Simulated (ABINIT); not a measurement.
# CaF2 (Fluorite): G0W0 in ABINIT against the k mesh

Wanted: the cheapest k mesh that holds the gap of CaF2 (Fluorite).

Main program and level: ABINIT 10.8.3; PBE and many-body steps on it, plane waves.

## Step 1: Set-up

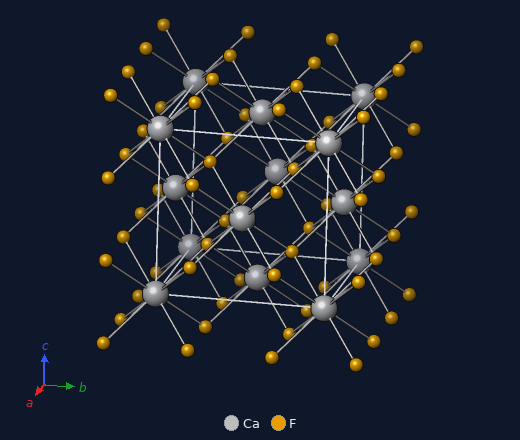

The starting structure, seen slightly off an axis (calcium light grey, fluorine orange). This picture shows the conventional cell, with its axes. Some periodic images of atoms are drawn too.

The cell and positions come from the Crystallography Open Database and are kept as given unless a step says otherwise.

## Step 2: Empty states on the mesh, 4×4×4 mesh, 281 bands

This step: ABINIT 10.8.3; DFT, PBE, plane waves, norm-conserving pseudopotentials.

The sums over transitions need many empty states on a uniform mesh; this step solves for them.

The input, run.abi:

```
acell 3*1.0 Angstrom
rprim 
  0.000000000000 2.731000000000 2.731000000000
  2.731000000000 0.000000000000 2.731000000000
  2.731000000000 2.731000000000 -0.000000000000
ntypat 2
znucl 20 9
natom 3
typat 1 2 2
xred 
  0.000000000000 0.000000000000 0.000000000000
  0.250000000000 0.250000000000 0.250000000000
  0.750000000000 0.750000000000 0.750000000000
pp_dirpath "pseudos"
pseudos "Ca.upf, F.upf"
ecut 36
ngkpt 4 4 4
nshiftk 1
shiftk 0 0 0
kptopt 1
chksymbreak 0
irdden 1
istwfk *1
nband 281
prtvol 0
optdriver 6
gwr_task "HDIAGO"
paral_kgb 0
occopt 1
indata_prefix "in"
outdata_prefix "out"
tmpdata_prefix "tmp"
```

Command:

```console
$ OMP_NUM_THREADS=1 mpirun -n 8 abinit run.abi > log
```

Output:

```text
.Version 10.8.3 of ABINIT. v10.8.2 released Aug 2026.

 Symmetries : space group Fm -3 m (#225); Bravais cF (face-center cubic)
[... echo of the input left out ...]
== DATASET  1 ==================================================================
-   mpi_nproc: 8, omp_nthreads: 1 (-1 if OMP is not activated)

--- !DatasetInfo
iteration_state: {dtset: 1, }
dimensions: {natom: 3, nkpt: 8, mband: 281, nsppol: 1, nspinor: 1, nspden: 1, mpw: 2874, }
cutoff_energies: {ecut:  36.0, pawecutdg:  -1.0, }
[...]
Indirect band gap semiconductor
 Fundamental gap:     7.332 (eV)
   VBM:     1.210 (eV) at k: [ 5.0000E-01,  5.0000E-01,  0.0000E+00]
   CBM:     8.542 (eV) at k: [ 0.0000E+00,  0.0000E+00,  0.0000E+00]
 Direct gap:         7.585 (eV) at k: [ 0.0000E+00,  0.0000E+00,  0.0000E+00]

== END DATASET(S) ==============================================================
================================================================================

 -outvars: echo values of variables after computation  --------
           etotal      0.0000000000E+00
            nband         281
             nkpt           8
          spgroup         225
 [... the other variables as echoed above ...]

 Calculation completed.
```

Run time: 18 s. Hardware: 8 MPI ranks of Arm Neoverse V2, shared host; peak memory 4 GiB.

This step gave:

```
gap                                                           : 7.332 eV
k of the valence top                                          : 0.5, 0.5, 0
k of the conduction bottom                                    : 0, 0, 0
least direct gap                                              : 7.585 eV
k points computed                                             : 8
lowest point of the top converged band, above the valence top : 191.1024 eV
```

On this mesh the gap is 7.332 eV.

The density comes from a self-consistent run that is not shown.

## Step 3: Empty states on the mesh, 2×2×2 mesh, 86 bands

run.abi: that of step 2 with these lines changed.

```diff
@@ -16,3 +16,3 @@
 ecut 36
-ngkpt 4 4 4
+ngkpt 2 2 2
 nshiftk 1
@@ -23,3 +23,3 @@
 istwfk *1
-nband 281
+nband 86
 prtvol 0
```

Output:

```text
[banner, memory and clock lines left out]
.Version 10.8.3 of ABINIT. v10.8.2 released Aug 2026.

 Symmetries : space group Fm -3 m (#225); Bravais cF (face-center cubic)
[... echo of the input left out ...]
== DATASET  1 ==================================================================
-   mpi_nproc: 8, omp_nthreads: 1 (-1 if OMP is not activated)

--- !DatasetInfo
iteration_state: {dtset: 1, }
dimensions: {natom: 3, nkpt: 3, mband: 86, nsppol: 1, nspinor: 1, nspden: 1, mpw: 2874, }
cutoff_energies: {ecut:  36.0, pawecutdg:  -1.0, }
[...]
Integrated=    2.4000E+01

 === KS gaps after direct diagonalization ===
 Indirect band gap semiconductor
 Fundamental gap:     7.332 (eV)
   VBM:     1.210 (eV) at k: [ 5.0000E-01,  5.0000E-01,  0.0000E+00]
   CBM:     8.542 (eV) at k: [ 0.0000E+00,  0.0000E+00,  0.0000E+00]
 Direct gap:         7.585 (eV) at k: [ 0.0000E+00,  0.0000E+00,  0.0000E+00]

== END DATASET(S) ==============================================================

 -outvars: echo values of variables after computation  --------
           etotal      0.0000000000E+00
            nband          86
             nkpt           3
          spgroup         225
 [... the other variables as echoed above ...]

 Calculation completed.
```

It took 9.4 s on 8 MPI ranks; peak memory 2.8 GiB.

This step gave:

| Item | Value |
| --- | --- |
| gap | 7.332 eV |
| k of the valence top | 0.5, 0.5, 0 |
| k of the conduction bottom | 0, 0, 0 |
| least direct gap | 7.585 eV |
| k points computed | 3 |
| lowest point of the top converged band, above the valence top | 73.7968 eV |

On this mesh the gap is 7.332 eV.

## Step 4: Empty states on the mesh, 6×6×6 mesh, 86 bands

run.abi: that of step 3 with these lines changed.

```diff
@@ -16,3 +16,3 @@
 ecut 36
-ngkpt 2 2 2
+ngkpt 6 6 6
 nshiftk 1
```

Output:

```text
[banner, memory and clock lines left out]
.Version 10.8.3 of ABINIT. v10.8.2 released Aug 2026.

 Symmetries : space group Fm -3 m (#225); Bravais cF (face-center cubic)
[... echo of the input left out ...]
== DATASET  1 ==================================================================
-   mpi_nproc: 8, omp_nthreads: 1 (-1 if OMP is not activated)

--- !DatasetInfo
iteration_state: {dtset: 1, }
dimensions: {natom: 3, nkpt: 16, mband: 86, nsppol: 1, nspinor: 1, nspden: 1, mpw: 2874, }
cutoff_energies: {ecut:  36.0, pawecutdg:  -1.0, }
[...]
Integrated=    2.4000E+01

 === KS gaps after direct diagonalization ===
 Indirect band gap semiconductor
 Fundamental gap:     7.332 (eV)
   VBM:     1.210 (eV) at k: [ 5.0000E-01,  5.0000E-01,  0.0000E+00]
   CBM:     8.542 (eV) at k: [ 0.0000E+00,  0.0000E+00,  0.0000E+00]
 Direct gap:         7.585 (eV) at k: [ 0.0000E+00,  0.0000E+00,  0.0000E+00]

== END DATASET(S) ==============================================================

 -outvars: echo values of variables after computation  --------
           etotal      0.0000000000E+00
            nband          86
             nkpt          16
          spgroup         225
 [... the other variables as echoed above ...]

 Calculation completed.
```

Elapsed: 32 s, on 8 MPI ranks; peak memory 3.9 GiB; 4.3 min of CPU time.

Numbers from this step:

| Property | Result |
| --- | --- |
| gap | 7.332 eV |
| k of the valence top | 0.5, 0.5, 0 |
| k of the conduction bottom | 0, 0, 0 |
| least direct gap | 7.585 eV |
| k points computed | 16 |
| lowest point of the top converged band, above the valence top | 73.5744 eV |

On this mesh the gap is 7.332 eV.

## Step 5: Empty states on the mesh, 8×8×8 mesh, 86 bands

run.abi: that of step 4 with these lines changed.

```diff
@@ -16,3 +16,3 @@
 ecut 36
-ngkpt 6 6 6
+ngkpt 8 8 8
 nshiftk 1
```

Output:

```text
[banner, memory and clock lines left out]
.Version 10.8.3 of ABINIT. v10.8.2 released Aug 2026.

 Symmetries : space group Fm -3 m (#225); Bravais cF (face-center cubic)
[... echo of the input left out ...]
== DATASET  1 ==================================================================
-   mpi_nproc: 8, omp_nthreads: 1 (-1 if OMP is not activated)

--- !DatasetInfo
iteration_state: {dtset: 1, }
dimensions: {natom: 3, nkpt: 29, mband: 86, nsppol: 1, nspinor: 1, nspden: 1, mpw: 2874, }
cutoff_energies: {ecut:  36.0, pawecutdg:  -1.0, }
[...]
Integrated=    2.4000E+01

 === KS gaps after direct diagonalization ===
 Indirect band gap semiconductor
 Fundamental gap:     7.332 (eV)
   VBM:     1.210 (eV) at k: [ 5.0000E-01,  5.0000E-01,  0.0000E+00]
   CBM:     8.542 (eV) at k: [ 0.0000E+00,  0.0000E+00,  0.0000E+00]
 Direct gap:         7.585 (eV) at k: [ 0.0000E+00,  0.0000E+00,  0.0000E+00]

== END DATASET(S) ==============================================================

 -outvars: echo values of variables after computation  --------
           etotal      0.0000000000E+00
            nband          86
             nkpt          29
          spgroup         225
 [... the other variables as echoed above ...]

 Calculation completed.
```

Wall time 61 s (8 MPI ranks); peak memory 3.9 GiB.

Numbers from this step:

| Property | Result |
| --- | --- |
| gap | 7.332 eV |
| k of the valence top | 0.5, 0.5, 0 |
| k of the conduction bottom | 0, 0, 0 |
| least direct gap | 7.585 eV |
| k points computed | 29 |
| lowest point of the top converged band, above the valence top | 73.7226 eV |

On this mesh the gap is 7.332 eV.

## Step 6: Screening, 2×2×2 mesh, 78 bands, screening to 163.3 eV

The RPA dielectric matrix is built and inverted for each q.

This step: RPA screening on PBE, plane waves, norm-conserving pseudopotentials.

run.abi: that of step 5 with these lines changed.

```diff
@@ -16,3 +16,3 @@
 ecut 36
-ngkpt 8 8 8
+ngkpt 2 2 2
 nshiftk 1
@@ -21,10 +21,11 @@
 chksymbreak 0
-irdden 1
 istwfk *1
-nband 86
-prtvol 0
-optdriver 6
-gwr_task "HDIAGO"
-paral_kgb 0
 occopt 1
+irdwfk 1
+optdriver 3
+nband 78
+ecuteps 6
+inclvkb 2
+awtr 1
+symchi 1
 indata_prefix "in"
```

Output:

```text
.Version 10.8.3 of ABINIT. v10.8.2 released Aug 2026.

 Symmetries : space group Fm -3 m (#225); Bravais cF (face-center cubic)
[... echo of the input left out ...]
== DATASET  1 ==================================================================
-   mpi_nproc: 8, omp_nthreads: 1 (-1 if OMP is not activated)

--- !DatasetInfo
iteration_state: {dtset: 1, }
dimensions: {natom: 3, nkpt: 3, mband: 78, nsppol: 1, nspinor: 1, nspden: 1, mpw: 2874, }
cutoff_energies: {ecut:  36.0, pawecutdg:  -1.0, }
electrons: {nelect:   2.40000000E+01, charge:   0.00000000E+00, occopt:   1.00000000E+00, tsmear:   1.00000000E-02, }

 SCREENING: Calculation of the susceptibility and dielectric matrices

 Based on a program developped by R.W. Godby, V. Olevano, G. Onida, and L. Reining.
 Incorporated in ABINIT by V. Olevano, G.-M. Rignanese, and M. Torrent.
.Using double precision arithmetic ; gwpc =  8

[... cell and pseudopotentials left out ...]
--------------------------------------------------------------------------------

 ==== K-mesh for the wavefunctions ====
 Number of points in the irreducible wedge :     3
[... list of points left out ...]
 Together with 48 symmetry operations and time-reversal symmetry
 yields     8 points in the full Brillouin Zone.

 ==== Q-mesh for the screening function ====
 Number of points in the irreducible wedge :     3
[... list of points left out ...]
 Together with 48 symmetry operations and time-reversal symmetry
 yields     8 points in the full Brillouin Zone.

 setmesh: FFT mesh size selected  =    27x   27x   27
          total number of points  =        19683

 vcoul_init : cutoff-mode = AUXILIARY_FUNCTION
 q-points for optical limit:   1
     1)      0.000010    0.000020    0.000030

- screening: taking advantage of time-reversal symmetry
- Maximum band index for partially occupied states nbvw = 12
- Remaining bands to be divided among processors   nbcw = 66
- Number of bands treated by each node ~8

 Number of electrons calculated from density =   24.0000; Expected =   24.0000
 average of density, n =  0.087301
 r_s =    1.3984
 omega_plasma =   28.5013 [eV]

 calculating chi0 at frequencies [eV] :
  1    0.000000E+00    0.000000E+00
  2    0.000000E+00    2.850135E+01

--------------------------------------------------------------------------------
  q-point number  1        q = ( 0.000000, 0.000000, 0.000000) [r.l.u.]
--------------------------------------------------------------------------------
[... chi0 elements left out ...]
 For q-point:  0.000010 0.000020 0.000030
  dielectric constant =   2.2316
  dielectric constant without local fields =   2.4106

  Average fulfillment of the sum rule on Im[epsilon] for q-point    1 :     53.74  [%]
[... wings left out ...]
  q-point number  2        q = ( 0.500000, 0.000000, 0.000000) [r.l.u.]
--------------------------------------------------------------------------------
[... chi0 elements left out ...]
  Average fulfillment of the sum rule on Im[epsilon] for q-point    2 :     61.03  [%]

 [... 1 further q-points ...]
```

Elapsed: 2.5 s, on 8 MPI ranks; peak memory 0.11 GiB; 19 s of CPU time.

This step gave:

```
ε∞ with local fields, on this mesh, along the program's q direction : 2.232
the same without local fields                                       : 2.411
plasma frequency                                                    : 28.50 eV
plane waves in the screening matrix                                 : 181
```

Local fields lower ε∞ by 7 %. On a Γ-centred mesh this coarse the value itself is usually too large, while a short band sum pulls it down.

## Step 7: 2×2×2

This step: G0W0 on PBE, plane waves, norm-conserving pseudopotentials.

run.abi: that of step 6 with these lines changed.

```diff
@@ -24,8 +24,17 @@
 irdwfk 1
-optdriver 3
+optdriver 4
 nband 78
+gwcalctyp 0
+ecutsigx 36
+symsigma 1
+nkptgw 2
+kptgw 
+  0.5000000000 0.5000000000 0.0000000000
+  0.0000000000 0.0000000000 0.0000000000
+bdgw 
+  10 14
+  10 15
 ecuteps 6
-inclvkb 2
-awtr 1
-symchi 1
+irdscr 1
+ppmodel 1
 indata_prefix "in"
```

Output:

```text
.Version 10.8.3 of ABINIT. v10.8.2 released Aug 2026.

 Symmetries : space group Fm -3 m (#225); Bravais cF (face-center cubic)
[... echo of the input left out ...]
== DATASET  1 ==================================================================
-   mpi_nproc: 8, omp_nthreads: 1 (-1 if OMP is not activated)

--- !DatasetInfo
iteration_state: {dtset: 1, }
dimensions: {natom: 3, nkpt: 3, mband: 78, nsppol: 1, nspinor: 1, nspden: 1, mpw: 2874, }
cutoff_energies: {ecut:  36.0, pawecutdg:  -1.0, }
electrons: {nelect:   2.40000000E+01, charge:   0.00000000E+00, occopt:   1.00000000E+00, tsmear:   1.00000000E-02, }

 SIGMA: Calculation of the GW corrections

 Based on a program developped by R.W. Godby, V. Olevano, G. Onida, and L. Reining.
 Incorporated in ABINIT by V. Olevano, G.-M. Rignanese, and M. Torrent.
.Using double precision arithmetic ; gwpc =  8

[... cell and pseudopotentials left out ...]
--------------------------------------------------------------------------------

 ==== K-mesh for the wavefunctions ====
 Number of points in the irreducible wedge :     3
[... list of points left out ...]
 Together with 48 symmetry operations and time-reversal symmetry
 yields     8 points in the full Brillouin Zone.

 ==== Q-mesh for screening function ====
 Number of points in the irreducible wedge :     3
[... list of points left out ...]
 Together with 48 symmetry operations and time-reversal symmetry
 yields     8 points in the full Brillouin Zone.

 vcoul_init : cutoff-mode = AUXILIARY_FUNCTION
 q-points for optical limit:   1
     1)      0.000010    0.000020    0.000030
 setmesh: FFT mesh size selected  =    40x   40x   40
          total number of points  =        64000

 Number of electrons calculated from density =   24.0000; Expected =   24.0000
 average of density, n =  0.087301
 r_s =    1.3984
 omega_plasma =   28.5013 [eV]

 === KS Band Gaps ===
  >>>> For spin  1
   Minimum direct gap =   7.5850 [eV], located at k-point      :   0.0000  0.0000  0.0000
   Fundamental gap    =   7.3322 [eV], Top of valence bands at :   0.5000  0.5000  0.0000
                                       Bottom of conduction at :   0.0000  0.0000  0.0000
 SIGMA fundamental parameters:
 PLASMON POLE MODEL  1
 number of plane-waves for SigmaX                 2741
 number of plane-waves for SigmaC and W            181
 number of plane-waves for wavefunctions          2741
 number of bands                                    78
 number of independent spin polarizations            1
 number of spinorial components                      1
 number of k-points in IBZ                           3
 number of q-points in IBZ                           3
 number of symmetry operations                      48
 number of k-points in BZ                            8
 number of q-points in BZ                            8
 number of frequencies for dSigma/dE                 9
 frequency step for dSigma/dE [eV]                0.25
 number of omega for Sigma on real axis              0
 max omega for Sigma on real axis  [eV]           0.00
 zcut for avoiding poles [eV]                     0.10

 EPSILON^-1 parameters (SCR file):
 dimension of the eps^-1 matrix on file            181
 dimension of the eps^-1 matrix used               181
 number of plane-waves for wavefunctions          2741
 number of bands                                    78
 number of q-points in IBZ                           3
 number of frequencies                               2
 number of real frequencies                          1
 number of imag frequencies                          1

 matrix elements of self-energy operator (all in [eV])

 Perturbative Calculation

--- !SelfEnergy_ee
iteration_state: {dtset: 1, }
kpoint     : [   0.500,    0.500,    0.000, ]
spin       : 1
KS_gap     :    8.145
QP_gap     :   12.258
Delta_QP_KS:    4.114
data: !SigmaeeData |
     Band     E0 <VxcDFT>   SigX SigC(E0)      Z dSigC/dE  Sig(E)    E-E0       E
       10   0.851 -22.577 -29.312   4.950   0.824  -0.214 -24.047  -1.470  -0.619
       11   0.851 -22.577 -29.312   4.950   0.824  -0.214 -24.047  -1.470  -0.619
       12   1.210 -23.187 -29.972   5.050   0.823  -0.215 -24.614  -1.427  -0.217
       13   9.354 -13.304  -7.320  -2.938   0.882  -0.134 -10.617   2.687  12.041
       14  10.751 -15.897  -8.287  -3.466   0.878  -0.139 -12.259   3.638  14.389

--- !SelfEnergy_ee
iteration_state: {dtset: 1, }
kpoint     : [   0.000,    0.000,    0.000, ]
spin       : 1
KS_gap     :    7.585
QP_gap     :   10.320
Delta_QP_KS:    2.735
data: !SigmaeeData |
     Band     E0 <VxcDFT>   SigX SigC(E0)      Z dSigC/dE  Sig(E)    E-E0       E
       10   0.957 -22.749 -29.579   4.998   0.823  -0.215 -24.257  -1.509  -0.552
       11   0.957 -22.749 -29.579   4.998   0.823  -0.215 -24.257  -1.509  -0.552
       12   0.957 -22.749 -29.579   4.998   0.823  -0.215 -24.257  -1.509  -0.552
       13   8.542  -9.274  -4.910  -2.993   0.894  -0.119  -8.049   1.226   9.768
       14  10.399 -14.757  -7.182  -3.528   0.880  -0.137 -11.196   3.561  13.960
       15  10.399 -14.757  -7.182  -3.528   0.880  -0.137 -11.196   3.561  13.960

== END DATASET(S) ==============================================================
================================================================================

 -outvars: echo values of variables after computation  --------
           etotal      0.0000000000E+00
            nband          78
             nkpt           3
          spgroup         225
 [... the other variables as echoed above ...]

 Calculation completed.
```

Wall time 2.5 s (8 MPI ranks); peak memory 0.13 GiB.

Numbers from this step:

```
G0W0 gap on the points computed              : 9.985 eV
starting gap on the mesh                     : 7.332 eV
k of the valence top                         : 0.5, 0.5, 0
k of the conduction bottom                   : 0, 0, 0
Z at the valence top                         : 0.823
Z at the conduction bottom                   : 0.894
least direct G0W0 gap on the computed points : 10.32 eV
```

(Part 1 of 2 ends here.)

[Paths, hosts, dates, memory and timing lines, banners, echoed tables and standing remarks are left out of the program output.]

[Logs are printed without paths, hosts, clocks, repeated set-up lines and the standing remarks that a program may print on its own settings, such as how far it seeks lower states.]

[Runs of the session that timed out or met a known fault of the program may be left out.]

[Hosts, paths, dates, database ids (printed as entryN), source tags and the programs' standing remarks are cut or masked in the printed files.]

[G0W0 gaps are taken among the corrected bands and points alone; a level outside them can change the order at an edge.]

[Where the unnamed code stands beside ABINIT at settings called matched, ABINIT's density can come from a denser mesh and the files from another edition; pairs whose starting gaps differed by over 0.03 eV were left out, so agreement reads better than it is.]
